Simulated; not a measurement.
# Mo2WS6: relaxation

This session takes Mo2WS6 and sets out to relax the crystal.

Computed with an electronic-structure code (DFT PBE+D3(BJ), scalar-relativistic, plane waves, PAW, unless a step's input says otherwise).

### 1 The starting structure

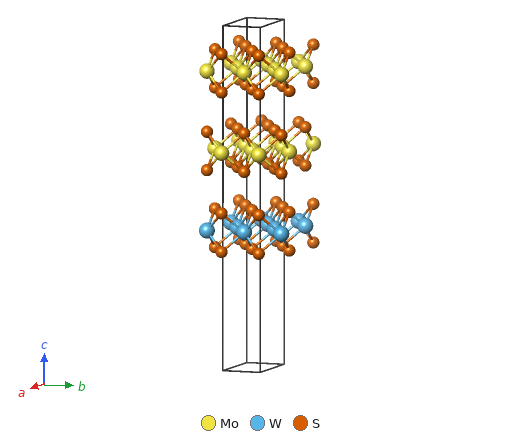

Start, viewed slightly off an axis; molybdenum yellow, tungsten blue, sulfur orange. 2×2×1 cells are drawn. The cell drawn here is the conventional one.

Cell or atoms stand a little off a more symmetric structure (P3m1 at a tolerance of 0.3 Å), so results at this geometry aren't those of that ideal crystal.

Coordinates:

```cif
data_structure
_symmetry_space_group_name_H-M 'Cm'
_symmetry_Int_Tables_number 8
_cell_length_a 5.5153
_cell_length_b 3.1843
_cell_length_c 27.9021
_cell_angle_alpha 90.000
_cell_angle_beta 90.060
_cell_angle_gamma 90.000
_cell_volume 490.02
loop_
_atom_site_label
_atom_site_type_symbol
_atom_site_symmetry_multiplicity
_atom_site_Wyckoff_symbol
_atom_site_fract_x
_atom_site_fract_y
_atom_site_fract_z
_atom_site_occupancy
Mo1 Mo 2 a 0.16618 0.50000 0.88424 1
Mo2 Mo 2 a 0.33347 0.00000 0.65273 1
W1 W 2 a 0.16706 0.50000 0.42209 1
S1 S 2 a 0.16650 0.50000 0.59711 1
S2 S 2 a 0.33315 0.00000 0.93984 1
S3 S 2 a 0.33399 0.00000 0.47800 1
S4 S 2 a 0.33254 0.00000 0.82862 1
S5 S 2 a 0.33339 0.00000 0.36618 1
S6 S 2 a 0.16712 0.50000 0.70834 1
```

Source of the structure: the Materials Project (structure only).

### 2 A first look at the start

The input, input.yaml:

```yaml
crystal:
  lattice:
    - [2.7576592309, -1.592125885, 0.0]
    - [2.7576592309, 1.592125885, 0.0]
    - [-0.0293573336, 0.0, 27.9020956136]
  atoms:
    - { symbol: Mo, position: [0.33382484, 0.33382484, 0.1157629], spin: 1.0 }
    - { symbol: Mo, position: [0.66652657, 0.66652657, 0.34727252], spin: 1.0 }
    - { symbol: W, position: [0.3329432, 0.3329432, 0.57791455] }
    - { symbol: S, position: [0.33349982, 0.33349982, 0.40288615] }
    - { symbol: S, position: [0.66685255, 0.66685255, 0.06015912] }
    - { symbol: S, position: [0.66601039, 0.66601039, 0.52199667] }
    - { symbol: S, position: [0.66745587, 0.66745587, 0.17137787] }
    - { symbol: S, position: [0.66660752, 0.66660752, 0.63381735] }
    - { symbol: S, position: [0.33288217, 0.33288217, 0.29165689] }
basis:
  ecutwfc: 420
kpoints:
  mp_grid: { grid: [6, 6, 1] }
hamiltonian:
  xc: pbe
  dispersion: d3bj
scf:
  occupations: { method: gaussian, width: 0.1 }
  lower_state_search: "off"
output:
  forces: true
  stress: true
  eigenvalues: true
  populations: true
magnetization:
  spin_polarized: true
```

The run is started by

```sh
> dft run input.yaml --threads 4 --pin off --max-ram 9216MiB --backend cpu --events-out ev --progress --plain --runs-dir out
```

The program printed, shortened:

```text
[...]
SCF converged after 16 iterations
Magnetization: 0.0000 μB (39.0000 up, 39.0000 down)
Absolute magnetization: 0.0000 μB (∫|ρ↑−ρ↓|, with the PAW one-centre terms)
Spin contamination: 0.0000 ħ² per cell (⟨S²⟩ above its minimum at these occupations)
[...]
Free energy (F): -25720.360153 eV
[...]
E sigma→0 (E₀):  -25720.360153 eV
Fermi energy:    5.856873 eV
[...]
--- Forces (eV/Å), atoms counted from 1 ---
  atom   1  Mo    -0.00063699     0.00000000     0.04762674
  atom   2  Mo    -0.00025525     0.00000000     0.00051137
  atom   3  W      0.00406932     0.00000000    -0.05468191
  atom   4  S     -0.00089209     0.00000000     0.16206125
[...]
  atom   7  S     -0.00046176     0.00000000     0.17688161
  atom   8  S     -0.00202416     0.00000000     0.14292235
[...]
--- Stress (GPa, compression-positive) ---
       -1.630981       0.000000       0.000855
        0.000000      -1.628625      -0.000000
        0.000855      -0.000000      -0.055613
  P = ⅓ Tr σ = -1.1051 GPa (-11.051 kbar)
--- Band table (eV; the first three rows and the last of 26) ---
[...]
--- Löwdin populations: 9 sites ---
  site symbol       q [e]    m [muB]
     0     Mo     13.6699    -0.0000
     1     Mo     13.6722    -0.0000
     2      W     13.5301    -0.0000
     3      S      6.0649     0.0000
     4      S      6.0634     0.0000
     5      S      6.1158     0.0000
     6      S      6.0645     0.0000
     7      S      6.1148     0.0000
     8      S      6.0638     0.0000
  spilling = 0.008215 (of n_electrons = 78.000000)
```

It took 26 s on 4 threads of Intel Xeon at 2.50GHz (Skylake/Cascade Lake), shared host; peak memory 0.8 GiB.

By site:

```csv
atom,Löwdin electrons
Mo1,13.67
Mo2,13.67
W3,13.53
S4,6.06
S5,6.06
S6,6.12
S7,6.06
S8,6.11
S9,6.06
```

The Löwdin counts miss 0.64 of the 78 electrons, which the atomic orbitals do not span, so they are no charges.

From the probe: pressure -1.1 GPa, largest force 0.21 eV/Å, gap on this mesh 1.10 eV. The gap decides the next run's mesh: 8×8×1 points and a smearing of 0.02 eV.

(Part 1 of 3 ends here.)
